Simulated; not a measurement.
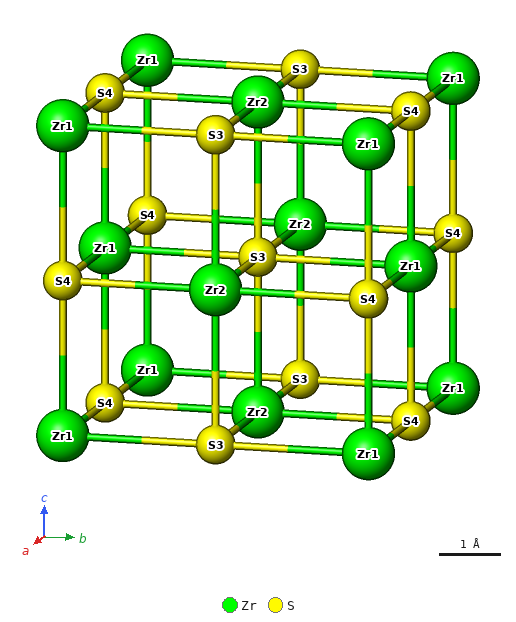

The structure (ball-and-stick view of the cell 2 times as large as that of the calculation, set on its symmetry axes, seen slightly off an axis; atoms are numbered from 1 in the order of the input).

**ZrS: single-point calculation**

- system: ZrS (Fm-3m, 4 atoms in the cell)
- method: DFT PBE, scalar-relativistic, plane waves, PAW, no spin polarisation

The structure derives from an entry of the Crystallography Open Database. It belongs to a series of runs on one base structure; here: the reference on a denser mesh. Figures and captions count atoms from 1; the log counts them from 0 in places.

## Input file
```yaml
crystal:
  lattice:
    - [3.6971220906, 0.0, 0.0]
    - [0.0, 5.2285202022, 0.0]
    - [0.0, 0.0, 3.6971220906]
  atoms:
    - { symbol: Zr, position: [0.0, 0.0, 0.0] }
    - { symbol: Zr, position: [0.5, 0.5, 0.5] }
    - { symbol: S, position: [0.0, 0.5, 0.0] }
    - { symbol: S, position: [0.5, 0.0, 0.5] }
basis:
  ecutwfc: 420
kpoints:
  mp_grid: { grid: [16, 12, 24] }
hamiltonian:
  xc: pbe
scf:
  occupations: { method: gaussian, width: 0.1 }
output:
  forces: true
  stress: true
  eigenvalues: true
```

Launch command:
```bash
dft run input.yaml --threads 2 --pin off --max-ram 5120MiB --backend cpu --events-out ev --progress --plain --runs-dir out
```

## The program's output
```
Warning: crystal.symmetry: narrowed to the stabiliser of the k-point mesh — unitary ops 32 → 16; excluded 16 operations that carry a point of the 16×12×24 mesh (shift [0, 0, 0]) off the mesh (the run samples exactly the mesh kpoints.mp_grid names, as under crystal.symmetry.detect: false, and its converged state has the mesh's symmetry, not the crystal's; ε∞, the Born charges and the force constants of a linear response (`dielectric:` by the response, `phonons.method: dfpt`) are averaged over those of the crystal's operations that the state keeps within a tolerance, where `mesh_tensors`, `unaveraged_element` or `gamma_mean_max_change_ev_ang2` stands beside them; a row that `dielectric.field_direction` solves alone is averaged likewise, with nothing beside; a Γ-centred mesh of equal divisions is mapped onto itself by every operation and keeps the whole group, as does a half-shifted one under kpoints.further_shifts: images)
Engine: dft, x86_64-unknown-linux-gnu
Pseudopotentials: kind: paw
Pseudopotential: Zr, paw, valence charge 12, recommended cutoff 420 eV (normal), Zr.paw
Pseudopotential: S, paw, valence charge 6, recommended cutoff 420 eV (normal), S.paw
Functional definition: PBE
  parameter kappa = 0.804
  parameter beta = 0.06672455060314922
  exchange = pbe_x(kappa = kappa, mu = beta*pi^2/3)
  correlation = pbe_c(beta = beta)
Crystal: 4 atoms, lattice volume = 71.467 Å³
Basis set: ecut = 420 eV, 1417 PW (Γ), exchange–correlation on 50×72×50 points (8 copies of the dense FFT grid, shifted against one another)
Bands: 22, of which v1, the nominal top of the filled ones, is band 18 counted from 1 (17 counted from 0)
Symmetry: 16 space group operations
k-points: 819 of 4608
Non-local potential: Zr, projectors of the file, l = 0: 3, l = 1: 2, l = 2: 2, l = 3: 2
Non-local potential: S, projectors of the file, l = 0: 2, l = 1: 2, l = 2: 2
PAW form: soft (Blöchl's): semilocal exchange-correlation on the pseudo side does not see the compensation charge
PAW one-centre angular grid: Zr, 590 points (default); XC on 64 Gauss nodes
PAW one-centre angular grid: S, 110 points (default); XC on 64 Gauss nodes
Initial density: superposition of atomic densities (neutral atoms: chi_scale 0, normalization atom), corrected by the library's trained network
Initial wavefunctions: pseudopotential atomic-orbital guess
Functional: x = pbe(κ = 0.804, μ = 0.2195149727645171), c = pbe(β = 0.06672455060314922)
SCF iter   1: F=—  HF=-10177.378937 eV  |F-HF|=—  |Δ(HF+E_count)|=         —  Δρ=1.81e-3  dr2=1.76e-3  ethr=1.77e-3  ⟨swp⟩=5.2  Hψ=174218  notcnv=0
automatic band count: the SCF goes on with 26 bands, as 22 were too few: the levels above may hold too much charge
preconditioner: auto → Kerker (q_TF=auto, 2.434 Å⁻¹)  [metal: Δε(μ)=0.003 eV  Ē_g=8.708 eV  σ=0.100 eV  W_gap=0.02  n_scr=20 (ndim 8)  ℏωp=19.6 eV  f_vac=0.000  D(μ)=2.58/eV (n_scr^D=20)]
SCF iter   2: F=—  HF=-10177.375421 eV  |F-HF|=—  |Δ(HF+E_count)|=   3.52e-3  Δρ=1.06e-3  dr2=6.74e-4  ethr=4.90e-6  ⟨swp⟩=2.0  Hψ=39176  notcnv=0
SCF iter   3: F=—  HF=-10177.375584 eV  |F-HF|=—  |Δ(HF+E_count)|=   1.63e-4  Δρ=1.26e-4  dr2=1.09e-5  ethr=1.87e-6  ⟨swp⟩=3.0  Hψ=35348  notcnv=0
SCF iter   4: F=—  HF=-10177.375664 eV  |F-HF|=—  |Δ(HF+E_count)|=   8.04e-5  Δρ=3.82e-5  dr2=1.06e-6  ethr=3.04e-8  ⟨swp⟩=2.0  Hψ=25999  notcnv=0
iter 5 did not close the SCF: its close was put off for the readings that it lacked (scf_convergence_deferred on its scf_iter line)
SCF iter   5: F=-10177.375664 eV  HF=-10177.375664 eV  |F-HF|=2.36e-8  |Δ(HF+E_count)|=   1.82e-7  Δρ=9.69e-6  dr2=4.86e-8  ethr=2.95e-9  ⟨swp⟩=2.0  Hψ=33184  notcnv=0
SCF iter   6: F=-10177.375664 eV  HF=-10177.375664 eV  |F-HF|=1.14e-9  |Δ(HF+E_count)|=   2.66e-8  Δρ=1.49e-6  dr2=9.36e-10  ethr=1.35e-10  ⟨swp⟩=4.9  Hψ=76298  notcnv=0
SCF 1 converged in 6 iterations: F = -10177.375664 eV  dr2 = 9.36e-10
  greatest PAW one-centre occupation: 0.996 electrons in one spin orbital (limit 2), on the Zr atom at site 1 (counted from 0), in its partial waves of l = 0
```

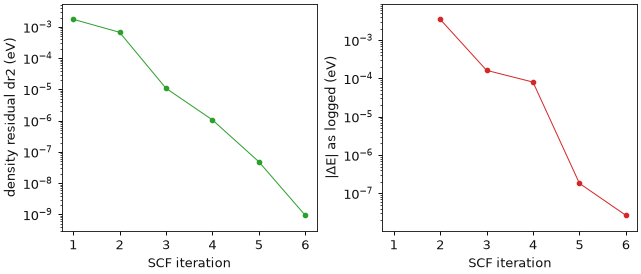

Convergence of the self-consistent field: density residual dr2 and size of the energy change against the SCF iteration. The residual falls at every step.

```
SCF converged after 6 iterations
Free energy (F): -10177.375664 eV
Harris-Foulkes:  -10177.375664 eV  (|F-HF|=1.14e-9)
Internal energy: -10177.362759 eV  (E = F + TS)
E sigma→0 (E₀):  -10177.369212 eV
Entropy (-TS):   -0.012905 eV (-3.226 meV/atom)
Fermi energy:    14.822915 eV
--- Per-component energies (eV) ---
  E_band       = -138.220967
  E_kinetic    = 890.022185
  E_local      = -1383.720581  (includes V_loc(G=0)·N_el)
  E_nonlocal   = 215.467064
  E_hartree    = 436.989949
  E_xc         = -522.258365
  E_vxc        = -563.412666  (∫ρ·V_xc dr)
  E_paw        = -7108.836816  (= ΣΔE_a)
  E_vpaw       = -170.556960  (= ΣTr[D̂ρ^β])
  E_aug_tail   = 0.000054  (compensation charges beyond the density's cutoff)
  E_ewald      = -2705.026250
  E_smearing   = -0.012905  (= −TS)
  E_closure    = 0.000000  (closes the sum)
  Σ components = -10177.375664   (vs F -10177.375664, Δ=0.00e0)
--- Forces (eV/Å), atoms counted from 1 ---
  atom   1  Zr    -0.00000000     0.00000000     0.00000000
  atom   2  Zr    -0.00000000     0.00000000     0.00000000
  atom   3  S      0.00000000     0.00000000     0.00000000
  atom   4  S     -0.00000000     0.00000000     0.00000000
  max |Σ_I F_I| component: 3.55e-30 eV/Å
--- Stress (GPa, compression-positive) ---
       -0.039555       0.000000       0.000000
        0.000000      -0.204482       0.000000
        0.000000       0.000000       0.047562
  P = ⅓ Tr σ = -0.0655 GPa (-0.655 kbar)
--- Band table (eV; the first three rows and the last of 819) ---
  k-point 0: bands = ["-35.1679", "-35.1319", "-13.4174", "-13.2479", "-13.2474", "-13.1360", "-13.1358", "-13.1354", "-1.1087", "-0.2558", "8.5212", "10.3159", "10.3161", "11.2567", "11.2569", "11.2574", "11.3341", "13.4391", "13.4391", "13.4392", "14.1209", "14.1210", "15.3189", "16.7720", "17.2022", "17.2025"]
  k-point 1: bands = ["-35.1676", "-35.1319", "-13.4160", "-13.2508", "-13.2465", "-13.1398", "-13.1369", "-13.1354", "-1.0935", "-0.2459", "8.5242", "10.1822", "10.2794", "11.1424", "11.1748", "11.2214", "11.4611", "13.4527", "13.4659", "13.5022", "14.1662", "14.2387", "15.3895", "16.8428", "17.1854", "17.1928"]
  k-point 2: bands = ["-35.1667", "-35.1319", "-13.4117", "-13.2594", "-13.2439", "-13.1516", "-13.1398", "-13.1356", "-1.0487", "-0.2168", "8.5334", "9.8852", "10.1770", "10.8459", "10.9631", "11.1195", "11.7425", "13.4930", "13.5422", "13.6574", "14.2913", "14.5576", "15.5941", "17.0514", "17.1343", "17.1639"]
  k-point 818: bands = ["-35.1317", "-35.1317", "-13.3331", "-13.3331", "-13.3326", "-13.3326", "-13.2653", "-13.2653", "0.0551", "0.0551", "8.6460", "8.6460", "8.8581", "8.8581", "8.8584", "8.8584", "14.8397", "14.8397", "14.8399", "14.8399", "16.6198", "16.6198", "17.2040", "17.2040", "17.2160", "17.2160"]
```

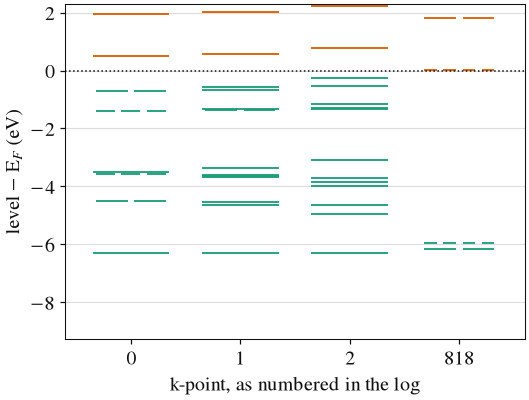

Kohn–Sham levels near the Fermi level (dotted) at the few k-points that the log prints; levels within 0.02 eV of each other stand side by side. The system is metallic on the full mesh.

## Key numbers

```csv
quantity,value
outcome,converged
space group (tolerance 0.01 Å),Fm-3m (225)
electrons treated,36
free energy,−10177.3757 eV
Fermi energy,14.823 eV
gap on the k-point mesh,none (metallic)
pressure,−0.07 GPa
largest force (length of the vector),under 0.001 eV/Å
hardware,"2 threads of AMD EPYC (Zen 3), 32 GiB of memory available, shared host"
wall time,42 s (CPU time 83 s)
peak memory,1.3 GiB
```

## Notes

Warnings of the run: the k-point mesh lowers the symmetry that the run can use.
